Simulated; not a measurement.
# Single-point calculation of TiSi₆

- system: TiSi₆ (slab, 7 atoms in the cell)
- method: DFT, PBEsol, plane waves, PAW, spin-polarised

The structure derives from a Materials Project entry. Figures and captions count atoms from 1; the log counts them from 0 in places.

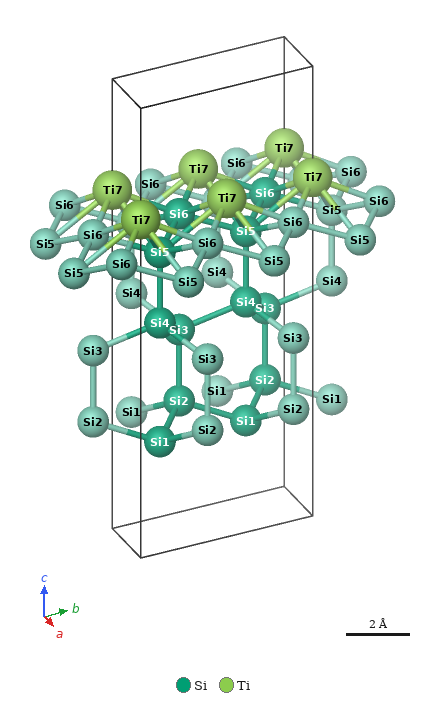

**Figure 1.** The structure as given in the input (ball-and-stick view of the 1 × 2 repeat of the cell, with the vacuum cut short, seen slightly off an axis; neighbours outside the cell are drawn fainter; atoms are numbered from 1 in the order of the input). Near neighbours in the crystal (not all of them lie inside the picture): Si has 3 Si at 2.35 Å; Si has 4 Si at 2.34 to 2.37 Å; Si has 4 Si at 2.32 to 2.34 Å and 3 Ti at 2.76 Å; Si has 3 Si at 2.32 Å and 3 Ti at 2.40 Å; Ti has 6 Si at 2.40 to 2.76 Å.

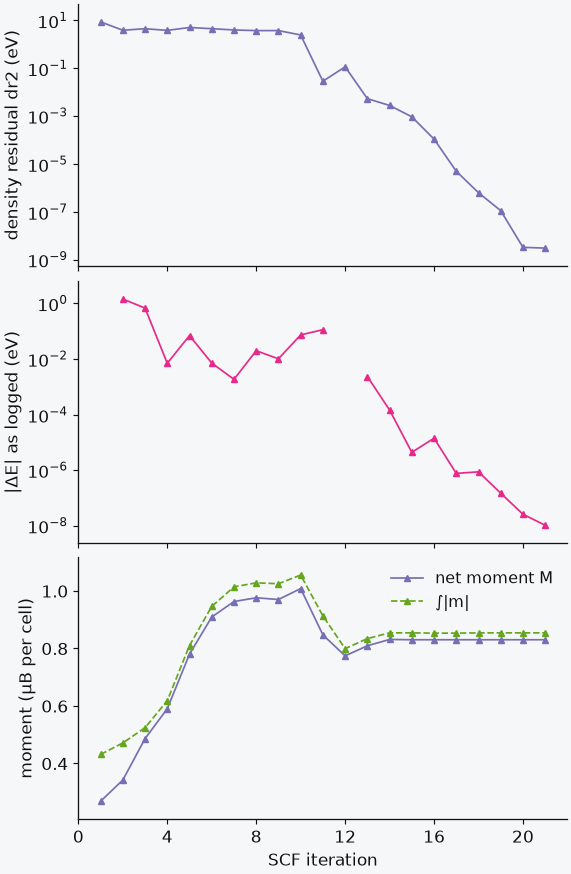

**Figure 2.** Convergence of the self-consistent field: density residual dr2, size of the energy change and magnetic moment against the SCF iteration. The residual comes down, with one marked jump up, by a factor of about 4, at step 12. The net moment goes from 0.3 to 0.8 μB per cell.

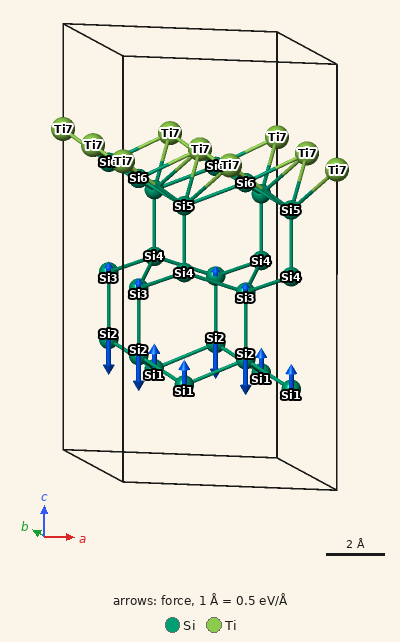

**Figure 3.** Forces on the atoms as blue arrows (ball-and-stick view of the 2 × 2 repeat of the cell, with the vacuum cut short, seen slightly off an axis; atoms are numbered from 1 in the order of the input); the smallest are left out. The largest act on Si2 (0.63 eV/Å); Si1 (0.45 eV/Å). The geometry is not a stationary point of this energy.

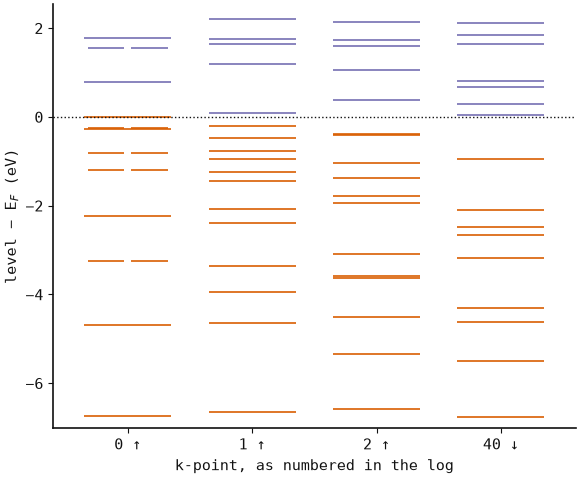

**Figure 4.** Kohn–Sham levels near the Fermi level (dotted) at the few k-points that the log prints; levels within 0.02 eV of each other stand side by side. The system is metallic on the full mesh.

The input that produced these results follows, with the program's output.

Input
```yaml
crystal:
  lattice:
    - [3.824888353, 0.0, 0.0]
    - [-1.9124441765, 3.3124504803, 0.0]
    - [0.0, 0.0, 26.1211317404]
  atoms:
    - { symbol: Si, position: [0.6666666667, 0.3333333333, 0.3254070339] }
    - { symbol: Si, position: [0.3333333333, 0.6666666667, 0.3559122529] }
    - { symbol: Si, position: [0.3333333333, 0.6666666667, 0.44646421] }
    - { symbol: Si, position: [0.6666666667, 0.3333333333, 0.4763703791] }
    - { symbol: Si, position: [0.6666666667, 0.3333333333, 0.5659948288] }
    - { symbol: Si, position: [0.3333333333, 0.6666666667, 0.5935868072] }
    - { symbol: Ti, position: [0.0, 0.0, 0.6292260857], spin: 2.0 }
  symmetry: { detect: false }
basis:
  ecutwfc: 420
kpoints:
  mp_grid: { grid: [9, 9, 1] }
hamiltonian:
  xc: pbesol
scf:
  occupations: { method: gaussian, width: 0.05 }
output:
  forces: true
  eigenvalues: true
magnetization:
  spin_polarized: true
efield:
  axis: 3
  dipole_correction: true
  ramp_width: 0.04
```

Launched with:
```bash
dft run input.yaml --threads 1 --pin off --max-ram 2560MiB --backend cpu --events-out ev --progress --plain --runs-dir out
```

Log
```
Engine: dft, x86_64-unknown-linux-gnu
Pseudopotentials: kind: paw
Pseudopotential: Si, paw, valence charge 4, recommended cutoff 420 eV (normal), Si.paw
Pseudopotential: Ti, paw, valence charge 12, recommended cutoff 420 eV (normal), Ti.paw
Functional definition: PBEsol
  exchange = pbesol_x
  correlation = pbesol_c
Crystal: 7 atoms, lattice volume = 330.948 Å³
Basis set: ecut = 420 eV, 6459 PW (Γ), exchange–correlation on 54×54×360 points (8 copies of the dense FFT grid, shifted against one another)
Bands: 26, of which v1, the nominal top of the filled ones, is band 18 counted from 1 (17 counted from 0)
Symmetry: 1 space group operations
k-points: 41 of 81 (time reversal used)
Non-local potential: Si, projectors of the file, l = 0: 2, l = 1: 2, l = 2: 2
Non-local potential: Ti, projectors of the file, l = 0: 3, l = 1: 2, l = 2: 3, l = 3: 1
PAW form: soft (Blöchl's): semilocal exchange-correlation on the pseudo side does not see the compensation charge
PAW frozen core: Si, regenerated for the run's functional, and the local potential with it (the file was generated under x = pbe(κ = 0.804, μ = 0.2195149727645171), c = pbe(β = 0.06672455060314922))
PAW frozen core: Ti, regenerated for the run's functional, and the local potential with it (the file was generated under x = pbe(κ = 0.804, μ = 0.2195149727645171), c = pbe(β = 0.06672455060314922))
PAW one-centre angular grid: Si, 110 points (default); XC on 64 Gauss nodes
PAW one-centre angular grid: Ti, 590 points (default); XC on 64 Gauss nodes
Initial density: superposition of atomic densities (neutral atoms: chi_scale 0, normalization atom)
Starting moments: Σ|m| = 2 μB on 1 of 7 sites
Initial wavefunctions: pseudopotential atomic-orbital guess
Functional: x = pbesol(κ = 0.804, μ = 0.12345679012345678), c = pbesol(β = 0.046)
SCF iter   1: F=—  HF=-6202.388681 eV  |F-HF|=—  |Δ(HF+E_count)|=         —  Δρ=3.02e-2 (↑3.02e-2 ↓2.37e-2)  dr2=8.49e0  dr2_m=1.47e0  M=0.268 μB ∫|m|=0.431 μB  β_m=0.35  ethr=3.10e-3  p=0.000 e·Å  D=2.35e-7 V/Å  ΔV_dip=-0.00 eV  dr2_dipole=2.00e-2  V_vac-E_F(+/−)=6.45/6.45 eV  ⟨swp⟩=9.9  Hψ=14686  notcnv=0
Mixer restart at iter 1: flushing history
efield: sawtooth ramp at fractional position 0.9573 (placed from the atoms, in the widest stretch of the axis that holds none; the zero of the levels goes with the place), width 0.0400; the density the first Hamiltonian is built on has a dipole p = 0.000 e·Å; the dipole correction subtracts the counter field D = 2.35e-7 V/Å, which shifts the + side's vacuum level by -0.00 eV against the − side's; the planar-averaged density in the ramp window peaks in size at 1.1e-6 e/Å³
preconditioner: auto → LDOS  [metal: Δε(μ)=0.006 eV  Ē_g=7.124 eV  σ=0.050 eV  W_gap=0.07  n_scr=14 (ndim 8)  ℏωp=10.8 eV  f_vac=0.519  D(μ)=10.07/eV (n_scr^D=84)]
spin=Collinear: LDOS preconditioning applied to the charge; magnetization (m = ρ↑ − ρ↓) channel mixes plain (no charge-response kernel on spin).
SCF iter   2: F=—  HF=-6200.938683 eV  |F-HF|=—  |Δ(HF+E_count)|=    1.45e0  Δρ=2.00e-2 (↑2.00e-2 ↓1.59e-2)  dr2=3.81e0  dr2_m=6.51e-1  M=0.342 μB ∫|m|=0.471 μB  β_m=0.56  ethr=3.10e-3  p=0.108 e·Å  D=5.88e-2 V/Å  ΔV_dip=-1.54 eV  dr2_dipole=1.67e-2  V_vac-E_F(+/−)=4.73/6.27 eV  ⟨swp⟩=3.4  Hψ=4400  notcnv=0  defer=154
density mixer auto → msr1: a metal under ldos (density of states about μ 1.08 of a free-electron gas's, 14 screened modes)
SCF iter   3: F=—  HF=-6200.256598 eV  |F-HF|=—  |Δ(HF+E_count)|=   6.82e-1  Δρ=4.58e-3 (↑4.48e-3 ↓4.58e-3)  dr2=4.40e0  dr2_m=1.73e-2  M=0.486 μB ∫|m|=0.524 μB  β_m=0.72  ethr=3.10e-3  p=0.269 e·Å  D=1.47e-1 V/Å  ΔV_dip=-3.84 eV  dr2_dipole=3.20e0  V_vac-E_F(+/−)=2.03/5.86 eV  ⟨swp⟩=4.5  Hψ=4570  notcnv=0  defer=165
SCF iter   4: F=—  HF=-6200.249562 eV  |F-HF|=—  |Δ(HF+E_count)|=   7.04e-3  Δρ=4.52e-3 (↑4.07e-3 ↓4.52e-3)  dr2=3.75e0  dr2_m=9.80e-3  M=0.590 μB ∫|m|=0.618 μB  β_m=0.70  ethr=3.10e-3  p=0.265 e·Å  D=1.45e-1 V/Å  ΔV_dip=-3.78 eV  dr2_dipole=2.72e0  V_vac-E_F(+/−)=1.96/5.74 eV  ⟨swp⟩=2.7  Hψ=3409  notcnv=0  defer=148
SCF iter   5: F=—  HF=-6200.319655 eV  |F-HF|=—  |Δ(HF+E_count)|=   7.01e-2  Δρ=3.99e-3 (↑3.27e-3 ↓3.99e-3)  dr2=4.95e0  dr2_m=8.25e-3  M=0.780 μB ∫|m|=0.810 μB  β_m=0.71  ethr=3.10e-3  p=0.282 e·Å  D=1.54e-1 V/Å  ΔV_dip=-4.03 eV  dr2_dipole=3.63e0  V_vac-E_F(+/−)=1.52/5.55 eV  ⟨swp⟩=3.4  Hψ=2799  notcnv=0  defer=150
SCF iter   6: F=—  HF=-6200.326802 eV  |F-HF|=—  |Δ(HF+E_count)|=   7.15e-3  Δρ=3.53e-3 (↑3.30e-3 ↓3.53e-3)  dr2=4.41e0  dr2_m=7.92e-3  M=0.909 μB ∫|m|=0.946 μB  β_m=0.86  ethr=3.10e-3  p=0.270 e·Å  D=1.48e-1 V/Å  ΔV_dip=-3.85 eV  dr2_dipole=3.14e0  V_vac-E_F(+/−)=1.54/5.39 eV  ⟨swp⟩=1.5  Hψ=2384  notcnv=0  defer=143
SCF iter   7: F=—  HF=-6200.324945 eV  |F-HF|=—  |Δ(HF+E_count)|=   1.86e-3  Δρ=3.36e-3 (↑3.36e-3 ↓2.97e-3)  dr2=3.91e0  dr2_m=8.12e-3  M=0.963 μB ∫|m|=1.014 μB  β_m=0.93  ethr=3.10e-3  p=0.252 e·Å  D=1.38e-1 V/Å  ΔV_dip=-3.60 eV  dr2_dipole=2.70e0  V_vac-E_F(+/−)=1.61/5.21 eV  ⟨swp⟩=1.3  Hψ=2349  notcnv=0  defer=143
SCF iter   8: F=—  HF=-6200.305046 eV  |F-HF|=—  |Δ(HF+E_count)|=   1.99e-2  Δρ=3.37e-3 (↑3.37e-3 ↓2.72e-3)  dr2=3.67e0  dr2_m=5.83e-3  M=0.976 μB ∫|m|=1.028 μB  β_m=0.95  ethr=3.10e-3  p=0.246 e·Å  D=1.35e-1 V/Å  ΔV_dip=-3.52 eV  dr2_dipole=2.57e0  V_vac-E_F(+/−)=1.66/5.18 eV  ⟨swp⟩=1.2  Hψ=2247  notcnv=0  defer=141
SCF iter   9: F=—  HF=-6200.315289 eV  |F-HF|=—  |Δ(HF+E_count)|=   1.02e-2  Δρ=3.48e-3 (↑3.48e-3 ↓2.83e-3)  dr2=3.68e0  dr2_m=6.99e-3  M=0.970 μB ∫|m|=1.025 μB  β_m=0.13  ethr=3.10e-3  p=0.247 e·Å  D=1.35e-1 V/Å  ΔV_dip=-3.53 eV  dr2_dipole=2.54e0  V_vac-E_F(+/−)=1.64/5.17 eV  ⟨swp⟩=1.3  Hψ=2246  notcnv=0  defer=139
SCF iter  10: F=—  HF=-6200.241515 eV  |F-HF|=—  |Δ(HF+E_count)|=   7.38e-2  Δρ=3.00e-3 (↑3.00e-3 ↓2.40e-3)  dr2=2.41e0  dr2_m=5.45e-3  M=1.008 μB ∫|m|=1.055 μB  β_m=0.45  ethr=3.10e-3  p=0.222 e·Å  D=1.22e-1 V/Å  ΔV_dip=-3.18 eV  dr2_dipole=1.69e0  V_vac-E_F(+/−)=1.91/5.08 eV  ⟨swp⟩=1.9  Hψ=2392  notcnv=0  defer=144
SCF iter  11: F=—  HF=-6200.127947 eV  |F-HF|=—  |Δ(HF+E_count)|=   1.14e-1  Δρ=2.23e-3 (↑2.23e-3 ↓1.78e-3)  dr2=2.81e-2  dr2_m=9.02e-3  M=0.847 μB ∫|m|=0.913 μB  β_m=0.66  ethr=3.10e-3  p=0.136 e·Å  D=7.46e-2 V/Å  ΔV_dip=-1.95 eV  dr2_dipole=1.36e-3  V_vac-E_F(+/−)=2.71/4.66 eV  ⟨swp⟩=3.4  Hψ=3158  notcnv=0  defer=154
SCF iter  12: F=—  HF=-6200.133793 eV  |F-HF|=—  |Δ(HF+E_count)|=         —  Δρ=7.45e-4 (↑7.18e-4 ↓7.45e-4)  dr2=1.13e-1  dr2_m=4.79e-4  M=0.774 μB ∫|m|=0.799 μB  β_m=0.66  ethr=7.79e-5  p=0.129 e·Å  D=7.03e-2 V/Å  ΔV_dip=-1.84 eV  dr2_dipole=5.05e-2  V_vac-E_F(+/−)=2.94/4.77 eV  ⟨swp⟩=3.5  Hψ=4843  notcnv=0  defer=153
SCF iter  13: F=—  HF=-6200.131448 eV  |F-HF|=—  |Δ(HF+E_count)|=   2.35e-3  Δρ=3.63e-4 (↑3.63e-4 ↓3.34e-4)  dr2=5.29e-3  dr2_m=3.04e-4  M=0.809 μB ∫|m|=0.834 μB  β_m=0.83  ethr=7.79e-5  p=0.131 e·Å  D=7.18e-2 V/Å  ΔV_dip=-1.87 eV  dr2_dipole=1.22e-3  V_vac-E_F(+/−)=2.93/4.80 eV  ⟨swp⟩=1.9  Hψ=2315  notcnv=0  defer=153
SCF iter  14: F=—  HF=-6200.131594 eV  |F-HF|=—  |Δ(HF+E_count)|=   1.46e-4  Δρ=1.60e-4 (↑1.13e-4 ↓1.60e-4)  dr2=2.75e-3  dr2_m=2.82e-5  M=0.831 μB ∫|m|=0.854 μB  β_m=0.79  ethr=1.47e-5  p=0.127 e·Å  D=6.94e-2 V/Å  ΔV_dip=-1.81 eV  dr2_dipole=1.71e-3  V_vac-E_F(+/−)=2.98/4.80 eV  ⟨swp⟩=2.1  Hψ=2542  notcnv=0  defer=153
SCF iter  15: F=—  HF=-6200.131598 eV  |F-HF|=—  |Δ(HF+E_count)|=   4.38e-6  Δρ=8.46e-5 (↑6.75e-5 ↓8.46e-5)  dr2=9.22e-4  dr2_m=8.10e-6  M=0.830 μB ∫|m|=0.854 μB  β_m=0.89  ethr=7.63e-6  p=0.125 e·Å  D=6.84e-2 V/Å  ΔV_dip=-1.79 eV  dr2_dipole=6.09e-4  V_vac-E_F(+/−)=3.00/4.79 eV  ⟨swp⟩=1.1  Hψ=2137  notcnv=0  defer=153
SCF iter  16: F=—  HF=-6200.131584 eV  |F-HF|=—  |Δ(HF+E_count)|=   1.41e-5  Δρ=3.24e-5 (↑2.75e-5 ↓3.24e-5)  dr2=1.08e-4  dr2_m=2.01e-6  M=0.830 μB ∫|m|=0.853 μB  β_m=0.90  ethr=2.56e-6  p=0.123 e·Å  D=6.73e-2 V/Å  ΔV_dip=-1.76 eV  dr2_dipole=7.38e-5  V_vac-E_F(+/−)=3.02/4.78 eV  ⟨swp⟩=1.3  Hψ=2239  notcnv=0  defer=153
SCF iter  17: F=—  HF=-6200.131583 eV  |F-HF|=—  |Δ(HF+E_count)|=   7.64e-7  Δρ=1.06e-5 (↑1.06e-5 ↓1.01e-5)  dr2=4.92e-6  dr2_m=2.85e-7  M=0.830 μB ∫|m|=0.853 μB  β_m=0.95  ethr=3.01e-7  p=0.122 e·Å  D=6.69e-2 V/Å  ΔV_dip=-1.75 eV  dr2_dipole=2.98e-6  V_vac-E_F(+/−)=3.03/4.77 eV  ⟨swp⟩=1.8  Hψ=2475  notcnv=0  defer=153
SCF iter  18: F=—  HF=-6200.131584 eV  |F-HF|=—  |Δ(HF+E_count)|=   8.68e-7  Δρ=3.58e-6 (↑3.01e-6 ↓3.58e-6)  dr2=6.23e-7  dr2_m=2.57e-8  M=0.830 μB ∫|m|=0.854 μB  β_m=0.97  ethr=1.37e-8  p=0.122 e·Å  D=6.68e-2 V/Å  ΔV_dip=-1.74 eV  dr2_dipole=2.61e-7  V_vac-E_F(+/−)=3.03/4.77 eV  ⟨swp⟩=2.2  Hψ=3155  notcnv=0  defer=153
SCF iter  19: F=—  HF=-6200.131584 eV  |F-HF|=—  |Δ(HF+E_count)|=   1.48e-7  Δρ=2.03e-6 (↑1.20e-6 ↓2.03e-6)  dr2=1.11e-7  dr2_m=4.83e-9  M=0.830 μB ∫|m|=0.854 μB  β_m=0.84  ethr=1.73e-9  p=0.122 e·Å  D=6.68e-2 V/Å  ΔV_dip=-1.74 eV  dr2_dipole=3.68e-8  V_vac-E_F(+/−)=3.03/4.77 eV  ⟨swp⟩=2.4  Hψ=3099  notcnv=0  defer=153
SCF iter  20: F=—  HF=-6200.131585 eV  |F-HF|=—  |Δ(HF+E_count)|=   2.58e-8  Δρ=6.39e-7 (↑6.39e-7 ↓6.39e-7)  dr2=3.27e-9  dr2_m=1.02e-9  M=0.830 μB ∫|m|=0.854 μB  β_m=0.86  ethr=3.08e-10  p=0.122 e·Å  D=6.68e-2 V/Å  ΔV_dip=-1.74 eV  dr2_dipole=1.38e-10  V_vac-E_F(+/−)=3.03/4.77 eV  ⟨swp⟩=2.1  Hψ=2994  notcnv=0  defer=153
SCF iter  21: F=-6200.131585 eV  HF=-6200.131585 eV  |F-HF|=2.97e-9  |Δ(HF+E_count)|=   1.04e-8  Δρ=2.28e-7 (↑2.28e-7 ↓2.02e-7)  dr2=3.04e-9  dr2_m=7.69e-11  M=0.830 μB ∫|m|=0.854 μB  ethr=9.09e-12  p=0.122 e·Å  D=6.68e-2 V/Å  ΔV_dip=-1.74 eV  dr2_dipole=1.10e-9  V_vac-E_F(+/−)=3.03/4.77 eV  ⟨swp⟩=15.9  Hψ=12783  notcnv=0
SCF 1 converged in 21 iterations: F = -6200.131585 eV  dr2 = 3.04e-9
  greatest PAW one-centre occupation: 0.999 electrons in one spin orbital (limit 2), on the Ti atom at site 6 (counted from 0), in its partial waves of l = 0
SCF converged after 21 iterations
Magnetization: 0.8300 μB (18.4150 up, 17.5850 down)
Absolute magnetization: 0.8555 μB (∫|ρ↑−ρ↓|, with the PAW one-centre terms)
Spin contamination: 0.0277 ħ² per cell (⟨S²⟩ above its minimum at these occupations)
Per-site moments (μB) at R_I (Å): [(0.18261018103337295, 0.9684117022769481), (0.024864221897736346, 0.9684117022769481), (0.04748614513439751, 0.9662399468183386), (0.011185427955579356, 0.9657004738320023), (0.010642911946247292, 0.9582124951703974), (0.002722126921317091, 0.9582124951703974), (0.03433344471541743, 0.9885583284981729)]
Free energy (F): -6200.131585 eV
Harris-Foulkes:  -6200.131585 eV  (|F-HF|=2.97e-9)
Internal energy: -6200.127106 eV  (E = F + TS)
E sigma→0 (E₀):  -6200.129345 eV
Entropy (-TS):   -0.004478 eV (-0.640 meV/atom)
Fermi energy:    0.784901 eV
Dipole field:    D = 0.066801 V/Å  (p = 0.122174 e·Å, saw-weighted, corrected)
Work function:   Φ+ = 3.0281 eV   Φ− = 4.7731 eV
Levels:          The Fermi level and band energies are counted from a zero that moves with the ramp; work functions are not
--- Per-component energies (eV) ---
  E_band       = -422.877350
  E_kinetic    = 519.335173
  E_local      = -16627.670870  (includes V_loc(G=0)·N_el)
  E_nonlocal   = 168.820392
  E_hartree    = 8054.769920
  E_xc         = -425.313421
  E_vxc        = -403.045967  (∫ρ·V_xc dr)
  E_paw        = -4017.482657  (= ΣΔE_a)
  E_vpaw       = -187.386693  (= ΣTr[D̂ρ^β])
  E_aug_tail   = 0.000146  (compensation charges beyond the density's cutoff)
  E_efield     = 0.004081  (sawtooth field / dipole correction)
  E_vefield    = -2.473553  (∫n·V_field dr)
  E_ewald      = 6127.081382
  E_core_change = 0.328748  (= ΣΔE_core)
  E_smearing   = -0.004478  (= −TS)
  E_closure    = 0.000000  (closes the sum)
  Σ components = -6200.131585   (vs F -6200.131585, Δ=0.00e0)
--- Forces (eV/Å), atoms counted from 1 ---
  atom   1  Si     0.00000001     0.00000004     0.44681459
  atom   2  Si    -0.00000002    -0.00000001    -0.62576156
  atom   3  Si     0.00000000     0.00000006     0.17946042
  atom   4  Si     0.00000006    -0.00000002    -0.01186718
  atom   5  Si     0.00000030    -0.00000027     0.02355848
  atom   6  Si    -0.00000009     0.00000021    -0.02168674
  atom   7  Ti    -0.00000011     0.00000018     0.00947595
  max |Σ_I F_I| component: 6.04e-6 eV/Å
--- Band table (eV; the first three rows and the last of 82) ---
  k-point 0 ↑: bands = ["-56.1243", "-32.6928", "-32.4909", "-32.4909", "-11.7454", "-10.7584", "-9.6171", "-5.9560", "-3.9064", "-2.4619", "-2.4619", "-1.4562", "-0.4196", "-0.4196", "-0.0327", "-0.0327", "0.5125", "0.5358", "0.5358", "0.7742", "1.5632", "2.3441", "2.3441", "2.5517", "3.3767", "3.3767"]
  k-point 1 ↑: bands = ["-56.1240", "-32.6921", "-32.4963", "-32.4922", "-11.5990", "-10.6132", "-9.4707", "-5.8675", "-3.8585", "-3.1508", "-2.5767", "-1.6150", "-1.2996", "-0.6673", "-0.4460", "-0.1663", "0.0240", "0.3026", "0.5869", "0.8683", "1.9748", "2.4263", "2.5335", "2.9906", "3.5069", "3.7220"]
  k-point 2 ↑: bands = ["-56.1231", "-32.6902", "-32.5097", "-32.4954", "-11.1690", "-10.1861", "-9.0390", "-5.7903", "-4.5533", "-3.7166", "-2.8428", "-2.7999", "-2.3135", "-1.1598", "-0.9894", "-0.5816", "-0.2501", "0.3669", "0.3898", "1.1737", "1.8327", "2.3835", "2.5157", "2.9279", "3.5374", "4.0485"]
  k-point 40 ↓: bands = ["-56.0854", "-32.6428", "-32.4969", "-32.4703", "-9.9661", "-8.9196", "-7.7711", "-7.0792", "-5.9697", "-4.7125", "-3.8313", "-3.5204", "-2.4005", "-1.8692", "-1.6880", "-1.3072", "-0.1643", "0.8206", "1.0709", "1.4589", "1.5914", "2.4327", "2.6201", "2.8960", "3.3745", "3.8937"]
```

Summary

| quantity | value |
| --- | --- |
| outcome | converged |
| electrons treated | 36 |
| free energy | −6200.1316 eV |
| Fermi energy | 0.785 eV |
| gap on the k-point mesh | none (metallic) |
| net moment of the cell | 0.83 μB |
| integrated absolute moment | 0.86 μB |
| largest force (length of the vector) | 0.626 eV/Å |
| hardware | 1 thread of Intel Xeon (Sapphire Rapids), 64 GiB of memory available, shared host |
| wall time | 1.8 min |
| peak memory | 0.94 GiB |

Remarks

Settings chosen away from the usual ones: crystal.symmetry set to {"detect": false}. The program warns: the state was not tested for a lower one.
